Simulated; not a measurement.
# Magnetic state of MgCr2O4 from several starts

Aim: find out whether MgCr2O4 carries moments, and which collinear order costs least.

Method: PBEsol with U = 3.5 eV on Cr d; plane-wave spin-polarised DFT, collinear, default PAW files, self-consistent single point.

**Measured values to reproduce.**

“Manifolds of magnetic ordered states and excitations in the almost Heisenberg pyrochlore antiferromagnet MgCr2O4” (2018, arxiv:1803.01703) reports for MgCr2O4, tetragonal distorted spinel, by neutron diffraction (single crystals, multidomain): moment (ordered moment per Cr, k2=(1 0 1/2) phase, equal k1 and k2 amounts …) 2.08 ± 0.03 μB [assumes equal k1 and k2 phase amounts; fitted structure models incompatible with …].

This is a report of a sequence of runs, with most program output left out.

In doubt: warnings of the run leave room for a lower electronic state (step 2), so energies may not be the lowest and differences between runs may mislead.

## 1. The starting structure

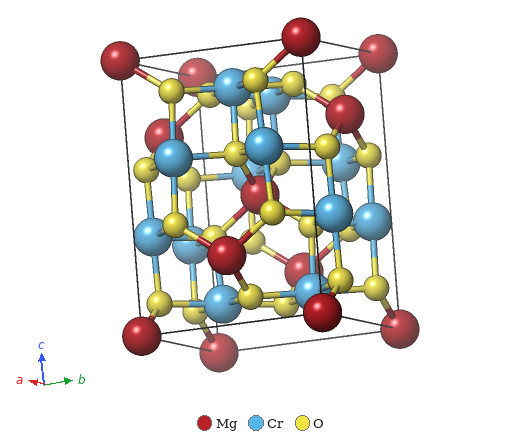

Start, viewed from a free direction; magnesium red, chromium blue, oxygen yellow. This picture shows the conventional cell, with its axes. Some periodic images of atoms are drawn too.

Structure file:

```cif
data_structure
_symmetry_space_group_name_H-M 'P 1'
_symmetry_Int_Tables_number 1
_cell_length_a 5.8864
_cell_length_b 5.8864
_cell_length_c 5.8864
_cell_angle_alpha 119.937
_cell_angle_beta 119.937
_cell_angle_gamma 90.108
_cell_volume 144.36
loop_
_atom_site_label
_atom_site_type_symbol
_atom_site_fract_x
_atom_site_fract_y
_atom_site_fract_z
_atom_site_occupancy
Mg1 Mg 0.75000 0.25000 0.50000 1
Mg2 Mg 0.00000 0.00000 0.00000 1
Cr3 Cr 0.37500 0.62500 0.75000 1
Cr4 Cr 0.37500 0.12500 0.75000 1
Cr5 Cr 0.87500 0.62500 0.25000 1
Cr6 Cr 0.37500 0.62500 0.25000 1
O7 O 0.13480 0.86650 0.26830 1
O8 O 0.61650 0.84820 0.23170 1
O9 O 0.59820 0.86650 0.73170 1
O10 O 0.61650 0.38480 0.76830 1
O11 O 0.61520 0.38350 0.23170 1
O12 O 0.13350 0.86520 0.73170 1
O13 O 0.15180 0.38350 0.76830 1
O14 O 0.13350 0.40180 0.26830 1
```

## 2. Run 1 (ferro ++++)

The first start has every moment pointing the same way.

Input file input.yaml:

```yaml
crystal:
  lattice:
    - [-2.945995, 2.945995, 4.158385]
    - [2.945995, -2.945995, 4.158385]
    - [2.945995, 2.945995, -4.158385]
  atoms:
    - { symbol: Mg, position: [0.75, 0.25, 0.5] }
    - { symbol: Mg, position: [0.0, 0.0, 0.0] }
    - { symbol: Cr, position: [0.375, 0.625, 0.75], spin: 3.0 }
    - { symbol: Cr, position: [0.375, 0.125, 0.75], spin: 3.0 }
    - { symbol: Cr, position: [0.875, 0.625, 0.25], spin: 3.0 }
    - { symbol: Cr, position: [0.375, 0.625, 0.25], spin: 3.0 }
    - { symbol: O, position: [0.1348, 0.8665, 0.2683] }
    - { symbol: O, position: [0.6165, 0.8482, 0.2317] }
    - { symbol: O, position: [0.5982, 0.8665, 0.7317] }
    - { symbol: O, position: [0.6165, 0.3848, 0.7683] }
    - { symbol: O, position: [0.6152, 0.3835, 0.2317] }
    - { symbol: O, position: [0.1335, 0.8652, 0.7317] }
    - { symbol: O, position: [0.1518, 0.3835, 0.7683] }
    - { symbol: O, position: [0.1335, 0.4018, 0.2683] }
magnetization:
  spin_polarized: true
kpoints:
  mp_grid: { grid: [8, 8, 8] }
hamiltonian:
  xc: pbesol
  hubbard:
    sites: [{ species: Cr, l: d, u_eff: 3.5 }]
    projectors: ortho-atomic
scf:
  occupations: { method: fermi_dirac, width: 0.1 }
checkpoint:
  write: ground.run
  compress: false
  write_wavefunctions: false
  write_every: 100000
```

Started as:

```console
$ dft run input.yaml --threads 8 --pin off --max-ram 15360MiB --backend cpu --events-out ev --progress --plain --runs-dir out
```

It took 23 s on 8 threads of Arm Neoverse V2, shared host; peak memory 1.7 GiB.

Site moment by atom:

```
atom  site moment (μB)
 Mg1              0.00
 Mg2              0.00
 Cr3              2.50
 Cr4              2.50
 Cr5              2.50
 Cr6              2.50
  O7             -0.03
  O8             -0.03
  O9             -0.03
 O10             -0.03
 O11             -0.03
 O12             -0.03
 O13             -0.03
 O14             -0.03
```

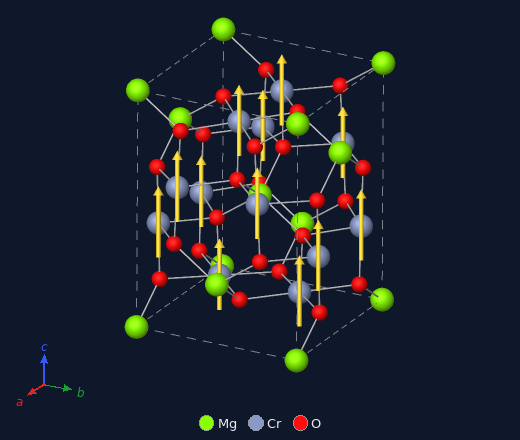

Site moment as arrows, the longest 2.50 μB. Up and down stand for the sign. Arrows give size and sign along the axis of quantisation, drawn up and down the page. Some periodic images of atoms are drawn too.

The run ends ferromagnetic, with moments up to 2.50 μB.

## 3. Run 2 (antiferro ++−−)

Opposed moments come next; the k mesh has the same density, so that energies compare.

The shells start from the occupation matrices of the lowest run so far, in the hope that the orders share one orbital state.

Input file input.yaml:

```yaml
crystal:
  lattice:
    - [-2.945995, 2.945995, 4.158385]
    - [2.945995, -2.945995, 4.158385]
    - [2.945995, 2.945995, -4.158385]
  atoms:
    - { symbol: Mg, position: [0.75, 0.25, 0.5] }
    - { symbol: Mg, position: [0.0, 0.0, 0.0] }
    - { symbol: Cr, position: [0.375, 0.625, 0.75], spin: 3.0 }
    - { symbol: Cr, position: [0.375, 0.125, 0.75], spin: 3.0 }
    - { symbol: Cr, position: [0.875, 0.625, 0.25], spin: -3.0 }
    - { symbol: Cr, position: [0.375, 0.625, 0.25], spin: -3.0 }
    - { symbol: O, position: [0.1348, 0.8665, 0.2683] }
    - { symbol: O, position: [0.6165, 0.8482, 0.2317] }
    - { symbol: O, position: [0.5982, 0.8665, 0.7317] }
    - { symbol: O, position: [0.6165, 0.3848, 0.7683] }
    - { symbol: O, position: [0.6152, 0.3835, 0.2317] }
    - { symbol: O, position: [0.1335, 0.8652, 0.7317] }
    - { symbol: O, position: [0.1518, 0.3835, 0.7683] }
    - { symbol: O, position: [0.1335, 0.4018, 0.2683] }
magnetization:
  spin_polarized: true
kpoints:
  mp_grid: { grid: [8, 8, 8] }
hamiltonian:
  xc: pbesol
  hubbard:
    occupation_matrices:
      a2_more:
        matrix:
          - [0.3411, 0.0, -0.0056, -0.006, 0.0]
          - [0.0, 0.9904, 0.0, 0.0, -0.0049]
          - [-0.0056, 0.0, 0.9911, -0.0006, 0.0]
          - [-0.006, 0.0, -0.0006, 0.9907, 0.0]
          - [0.0, -0.0049, 0.0, 0.0, 0.341]
      a2_less:
        matrix:
          - [0.2282, 0.0, 0.0047, 0.0061, 0.0]
          - [0.0, 0.0789, 0.0, 0.0, 0.007]
          - [0.0047, 0.0, 0.0806, -0.001, 0.0]
          - [0.0061, 0.0, -0.001, 0.0797, 0.0]
          - [0.0, 0.007, 0.0, 0.0, 0.2287]
      a3_more:
        matrix:
          - [0.3411, 0.0056, 0.0, 0.006, 0.0]
          - [0.0056, 0.9911, 0.0, -0.0006, 0.0]
          - [0.0, 0.0, 0.9904, 0.0, 0.0049]
          - [0.006, -0.0006, 0.0, 0.9907, 0.0]
          - [0.0, 0.0, 0.0049, 0.0, 0.341]
      a3_less:
        matrix:
          - [0.2282, -0.0047, 0.0, -0.0061, 0.0]
          - [-0.0047, 0.0806, 0.0, -0.001, 0.0]
          - [0.0, 0.0, 0.0789, 0.0, -0.007]
          - [-0.0061, -0.001, 0.0, 0.0797, 0.0]
          - [0.0, 0.0, -0.007, 0.0, 0.2287]
      a4_more:
        matrix:
          - [0.3411, 0.0, 0.0056, -0.006, 0.0]
          - [0.0, 0.9904, 0.0, 0.0, 0.0049]
          - [0.0056, 0.0, 0.9911, 0.0006, 0.0]
          - [-0.006, 0.0, 0.0006, 0.9907, 0.0]
          - [0.0, 0.0049, 0.0, 0.0, 0.341]
      a4_less:
        matrix:
          - [0.2282, 0.0, -0.0047, 0.0061, 0.0]
          - [0.0, 0.0789, 0.0, 0.0, -0.007]
          - [-0.0047, 0.0, 0.0806, 0.001, 0.0]
          - [0.0061, 0.0, 0.001, 0.0797, 0.0]
          - [0.0, -0.007, 0.0, 0.0, 0.2287]
      a5_more:
        matrix:
          - [0.3411, -0.0056, 0.0, 0.006, 0.0]
          - [-0.0056, 0.9911, 0.0, 0.0006, 0.0]
          - [0.0, 0.0, 0.9904, 0.0, -0.0049]
          - [0.006, 0.0006, 0.0, 0.9907, 0.0]
          - [0.0, 0.0, -0.0049, 0.0, 0.341]
      a5_less:
        matrix:
          - [0.2282, 0.0047, 0.0, -0.0061, 0.0]
          - [0.0047, 0.0806, 0.0, 0.001, 0.0]
          - [0.0, 0.0, 0.0789, 0.0, 0.007]
          - [-0.0061, 0.001, 0.0, 0.0797, 0.0]
          - [0.0, 0.0, 0.007, 0.0, 0.2287]
    sites:
      - { site: 2, l: d, u_eff: 3.5, starting_ns: [{ spin: up, occupation_matrix: a2_more }, { spin: down, occupation_matrix: a2_less }] }
      - { site: 3, l: d, u_eff: 3.5, starting_ns: [{ spin: up, occupation_matrix: a3_more }, { spin: down, occupation_matrix: a3_less }] }
      - { site: 4, l: d, u_eff: 3.5, starting_ns: [{ spin: up, occupation_matrix: a4_less }, { spin: down, occupation_matrix: a4_more }] }
      - { site: 5, l: d, u_eff: 3.5, starting_ns: [{ spin: up, occupation_matrix: a5_less }, { spin: down, occupation_matrix: a5_more }] }
    projectors: ortho-atomic
scf:
  occupations: { method: fermi_dirac, width: 0.1 }
  lower_state_search: "off"
checkpoint:
  write: ground.run
  compress: false
  write_wavefunctions: false
  write_every: 100000
```

The job ended after 37 s (8 threads; peak memory 3 GiB; 4.8 min of CPU time).

Site moment by atom:

```
atom  site moment (μB)
 Mg1              0.00
 Mg2              0.00
 Cr3              2.47
 Cr4              2.47
 Cr5             -2.47
 Cr6             -2.47
  O7              0.01
  O8              0.01
  O9             -0.01
 O10             -0.01
 O11              0.01
 O12             -0.01
 O13             -0.01
 O14              0.01
```

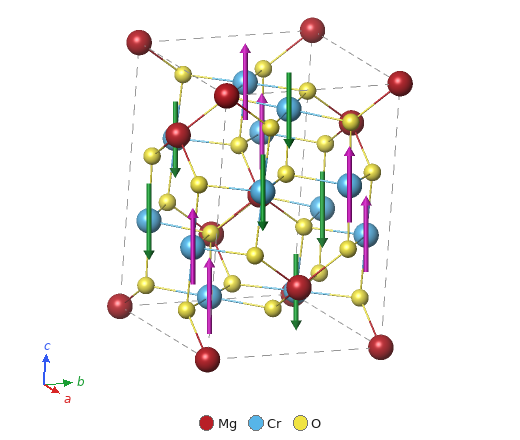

Site moment as arrows, the longest 2.47 μB. Up and down stand for the sign. Arrows give size and sign along the axis of quantisation, drawn up and down the page. The two directions have two colours. Some periodic images of atoms are drawn too.

The run ends antiferromagnetic, with moments up to 2.47 μB, 5.88 meV an atom below the first run in free energy.

## 4. Order 3, typed as ferri +++−

A self-consistent run from these starting moments shows which magnetic state they lead to.

The shells start from the occupation matrices of the lowest run so far, in the hope that the orders share one orbital state.

Input file input.yaml:

```yaml
crystal:
  lattice:
    - [-2.945995, 2.945995, 4.158385]
    - [2.945995, -2.945995, 4.158385]
    - [2.945995, 2.945995, -4.158385]
  atoms:
    - { symbol: Mg, position: [0.75, 0.25, 0.5] }
    - { symbol: Mg, position: [0.0, 0.0, 0.0] }
    - { symbol: Cr, position: [0.375, 0.625, 0.75], spin: 3.0 }
    - { symbol: Cr, position: [0.375, 0.125, 0.75], spin: 3.0 }
    - { symbol: Cr, position: [0.875, 0.625, 0.25], spin: 3.0 }
    - { symbol: Cr, position: [0.375, 0.625, 0.25], spin: -3.0 }
    - { symbol: O, position: [0.1348, 0.8665, 0.2683] }
    - { symbol: O, position: [0.6165, 0.8482, 0.2317] }
    - { symbol: O, position: [0.5982, 0.8665, 0.7317] }
    - { symbol: O, position: [0.6165, 0.3848, 0.7683] }
    - { symbol: O, position: [0.6152, 0.3835, 0.2317] }
    - { symbol: O, position: [0.1335, 0.8652, 0.7317] }
    - { symbol: O, position: [0.1518, 0.3835, 0.7683] }
    - { symbol: O, position: [0.1335, 0.4018, 0.2683] }
magnetization:
  spin_polarized: true
kpoints:
  mp_grid: { grid: [8, 8, 8] }
hamiltonian:
  xc: pbesol
  hubbard:
    occupation_matrices:
      a2_more:
        matrix:
          - [0.3317, -0.0034, -0.0105, -0.0163, -0.0054]
          - [-0.0034, 0.9876, -0.0012, -0.0004, -0.0123]
          - [-0.0105, -0.0012, 0.9892, -0.0016, -0.0047]
          - [-0.0163, -0.0004, -0.0016, 0.9871, -0.0008]
          - [-0.0054, -0.0123, -0.0047, -0.0008, 0.3379]
      a2_less:
        matrix:
          - [0.2373, -0.001, 0.0025, 0.0015, 0.0026]
          - [-0.001, 0.0835, -0.0004, -0.001, 0.003]
          - [0.0025, -0.0004, 0.0821, 0.0001, -0.0018]
          - [0.0015, -0.001, 0.0001, 0.0822, 0.0002]
          - [0.0026, 0.003, -0.0018, 0.0002, 0.2346]
      a3_more:
        matrix:
          - [0.3317, 0.0105, 0.0034, 0.0163, -0.0054]
          - [0.0105, 0.9892, -0.0012, -0.0016, 0.0047]
          - [0.0034, -0.0012, 0.9876, -0.0004, 0.0123]
          - [0.0163, -0.0016, -0.0004, 0.9871, 0.0008]
          - [-0.0054, 0.0047, 0.0123, 0.0008, 0.3379]
      a3_less:
        matrix:
          - [0.2373, -0.0025, 0.001, -0.0015, 0.0026]
          - [-0.0025, 0.0821, -0.0004, 0.0001, 0.0018]
          - [0.001, -0.0004, 0.0835, -0.001, -0.003]
          - [-0.0015, 0.0001, -0.001, 0.0822, -0.0002]
          - [0.0026, 0.0018, -0.003, -0.0002, 0.2346]
      a4_more:
        matrix:
          - [0.3317, 0.0034, 0.0105, -0.0163, -0.0054]
          - [0.0034, 0.9876, -0.0012, 0.0004, 0.0123]
          - [0.0105, -0.0012, 0.9892, 0.0016, 0.0047]
          - [-0.0163, 0.0004, 0.0016, 0.9871, -0.0008]
          - [-0.0054, 0.0123, 0.0047, -0.0008, 0.3379]
      a4_less:
        matrix:
          - [0.2373, 0.001, -0.0025, 0.0015, 0.0026]
          - [0.001, 0.0835, -0.0004, 0.001, -0.003]
          - [-0.0025, -0.0004, 0.0821, -0.0001, 0.0018]
          - [0.0015, 0.001, -0.0001, 0.0822, 0.0002]
          - [0.0026, -0.003, 0.0018, 0.0002, 0.2346]
      a5_more:
        matrix:
          - [0.3317, -0.0105, -0.0034, 0.0163, -0.0054]
          - [-0.0105, 0.9892, -0.0012, 0.0016, -0.0047]
          - [-0.0034, -0.0012, 0.9876, 0.0004, -0.0123]
          - [0.0163, 0.0016, 0.0004, 0.9871, 0.0008]
          - [-0.0054, -0.0047, -0.0123, 0.0008, 0.3379]
      a5_less:
        matrix:
          - [0.2373, 0.0025, -0.001, -0.0015, 0.0026]
          - [0.0025, 0.0821, -0.0004, -0.0001, -0.0018]
          - [-0.001, -0.0004, 0.0835, 0.001, 0.003]
          - [-0.0015, -0.0001, 0.001, 0.0822, -0.0002]
          - [0.0026, -0.0018, 0.003, -0.0002, 0.2346]
    sites:
      - { site: 2, l: d, u_eff: 3.5, starting_ns: [{ spin: up, occupation_matrix: a2_more }, { spin: down, occupation_matrix: a2_less }] }
      - { site: 3, l: d, u_eff: 3.5, starting_ns: [{ spin: up, occupation_matrix: a3_more }, { spin: down, occupation_matrix: a3_less }] }
      - { site: 4, l: d, u_eff: 3.5, starting_ns: [{ spin: up, occupation_matrix: a4_more }, { spin: down, occupation_matrix: a4_less }] }
      - { site: 5, l: d, u_eff: 3.5, starting_ns: [{ spin: up, occupation_matrix: a5_less }, { spin: down, occupation_matrix: a5_more }] }
    projectors: ortho-atomic
scf:
  occupations: { method: fermi_dirac, width: 0.1 }
  lower_state_search: "off"
checkpoint:
  write: ground.run
  compress: false
  write_wavefunctions: false
  write_every: 100000
```

It took 86 s on 8 threads; peak memory 4.6 GiB.

Site moment by atom:

```
atom  site moment (μB)
 Mg1              0.00
 Mg2              0.00
 Cr3              2.49
 Cr4              2.49
 Cr5              2.49
 Cr6             -2.45
  O7             -0.01
  O8             -0.01
  O9             -0.01
 O10             -0.03
 O11             -0.01
 O12             -0.03
 O13             -0.01
 O14             -0.01
```

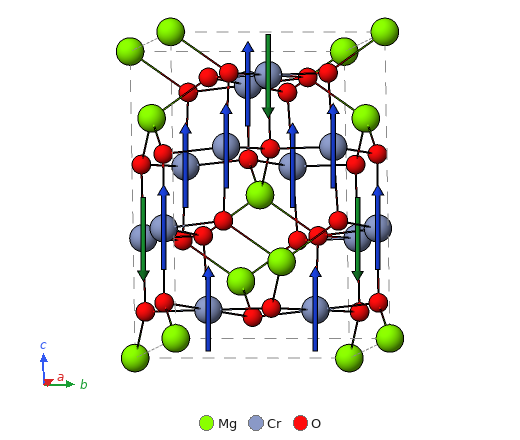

Site moment as arrows, the longest 2.49 μB. Up and down stand for the sign. Arrows give size and sign along the axis of quantisation, drawn up and down the page. The two directions have two colours. Some periodic images of atoms are drawn too.

The run ends ferrimagnetic, with moments up to 2.49 μB, 4.50 meV an atom below the first run in free energy.

## 5. Start 4: ferro ++++

The density is converged from the given moments; the state reached depends on that start.

An open shell under U can end in several orbital states, so this order is run again from the occupation matrices of the lowest run so far.

Edit input.yaml of step 4 so:

```diff
@@ -11,3 +11,3 @@
     - { symbol: Cr, position: [0.875, 0.625, 0.25], spin: 3.0 }
-    - { symbol: Cr, position: [0.375, 0.625, 0.25], spin: -3.0 }
+    - { symbol: Cr, position: [0.375, 0.625, 0.25], spin: 3.0 }
     - { symbol: O, position: [0.1348, 0.8665, 0.2683] }
@@ -88,3 +88,3 @@
       - { site: 4, l: d, u_eff: 3.5, starting_ns: [{ spin: up, occupation_matrix: a4_more }, { spin: down, occupation_matrix: a4_less }] }
-      - { site: 5, l: d, u_eff: 3.5, starting_ns: [{ spin: up, occupation_matrix: a5_less }, { spin: down, occupation_matrix: a5_more }] }
+      - { site: 5, l: d, u_eff: 3.5, starting_ns: [{ spin: up, occupation_matrix: a5_more }, { spin: down, occupation_matrix: a5_less }] }
     projectors: ortho-atomic
```

Wall time 30 s (8 threads); peak memory 2.1 GiB; 3.8 min of CPU time.

The run ends ferromagnetic, with moments up to 2.50 μB.

It ends on the same state as the earlier run of this order.

## 6. Ranking

Lowest of the starts tried; no proof of the ground state. Ranking, by row:

```
   typed order        final state  order kept  energy over the lowest (meV an atom)  energy (meV a magnetic atom)  largest moment (μB)  net moment (μB a cell)  atoms
antiferro ++--  antiferromagnetic         yes                                     0                             0                2.466                       0     14
    ferri +++-      ferrimagnetic         yes                                 1.379                         4.827                2.485                       6     14
    ferro ++++      ferromagnetic         yes                                  5.88                         20.58                2.504                      12     14
```

## 7. Summary of results

| Property | Result |
| --- | --- |
| lowest state found | antiferromagnetic (typed antiferro ++−−) |
| largest site moment in that state | 2.47 μB |
| net moment a cell in that state | 0 μB |
| next state | ferrimagnetic, 4.83 meV a magnetic atom higher |

Of the runs that finished, the antiferromagnetic state from the start «antiferro ++−−» lies lowest, with moments up to 2.47 μB, 4.8 meV a magnetic atom below the next, a ferrimagnetic state. The moments on Cr change by no more than 3 % between the orders, so they keep their size.

What this leaves open: Only 3 distinct end states were reached, which is no proof of the ground state: further patterns and wavevectors are not in the ranking. Computed site moments are spin alone, inside a sphere; measured ones hold the orbital part as well. The cell is a database entry; whether it is the phase that this substance takes at low temperature was not checked, so the results belong to this structure alone. The program's own search for lower states was off in the run that this rests on.

Comparison with the measured values:

```
        quantity  measured  PBEsol with U = 3.5 eV on Cr d
moment (Cr) (μB)      2.08                  2.47 (+18.6 %)
```

Measured values from arxiv:1803.01703 (2018).

Verdict: The moment is off by +18.6 %. No cell relaxation is part of this session.

[Logs and program files are shortened in this print: banners, set-up blocks, solver, clock and traceback lines can be left out without a mark of their own.]

[Logs are printed without paths, hosts, clocks, repeated set-up lines and the standing remarks that a program may print on its own settings, such as how far it seeks lower states.]

[Hosts, paths, dates, database ids (printed as entryN), source tags and the programs' standing remarks are cut or masked in the printed files.]

[Where a cell is said to come from a database of computed structures, the database is the Materials Project.]
